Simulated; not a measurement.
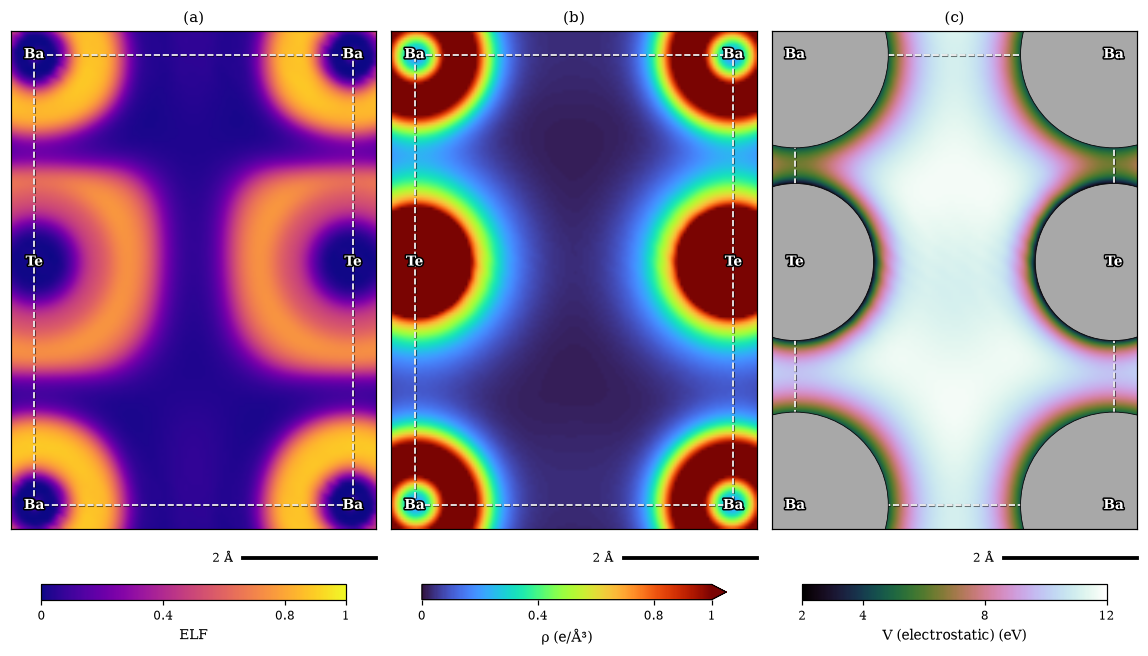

BaTe. (a) electron localisation function; (b) valence electron density; (c) electrostatic potential energy of an electron on the (010) plane of the conventional cell. Grey discs cover the atomic cores in the potential map.

Space group I4mm; changed on purpose from its base cell (mode 4 frozen in at -0.143 Å, equal normal strain along x, y and z -0.0250); not relaxed (largest force 1.0 eV/Å); computed pressure about 4 GPa in this cell.

Computed with DFT PBEsol, scalar-relativistic, plane waves, PAW.

Core electrons are frozen (PAW), and the valence fields are smoothed inside the atomic spheres.

```cif
data_structure
_symmetry_space_group_name_H-M 'P 1'
_symmetry_Int_Tables_number 1
_cell_length_a 4.7866
_cell_length_b 4.7866
_cell_length_c 6.7692
_cell_angle_alpha 90.000
_cell_angle_beta 90.000
_cell_angle_gamma 90.000
_cell_volume 155.09
loop_
_atom_site_label
_atom_site_type_symbol
_atom_site_fract_x
_atom_site_fract_y
_atom_site_fract_z
_atom_site_occupancy
Ba1 Ba 0.50000 0.50000 0.48084 1
Ba2 Ba 0.00000 0.00000 0.98084 1
Te1 Te 0.50000 0.50000 0.02063 1
Te2 Te 0.00000 0.00000 0.52063 1
```

Question: Read the bonding off the picture.

Answer: Atoms in the plane: Ba and Te.
Ba–Te (3.12 Å): the density is about 0.24 e/Å³ at the midpoint; the ELF is about 0.25 at the midpoint; no localised pair shows between them.
Between the atoms the lowest density in this plane is 0.02 e/Å³.
The features right at Ba lie inside the PAW spheres, where the map follows smoothed inner orbitals and isn't to be read closely.
Outside the cores the potential energy rises away from the atoms and is highest about 2.7 Å from the nearest atoms; its zero is arbitrary.

The PBEsol single point behind this (2 atoms in its input) took 21 s on one thread of Arm Neoverse N1, with a peak memory of 0.38 GiB. Command: `dft run input.yaml --threads 1 --pin off --max-ram 2048MiB --backend cpu --events-out ev --progress --plain --runs-dir out`. The host was shared, so the time is rough. The program was a development build.
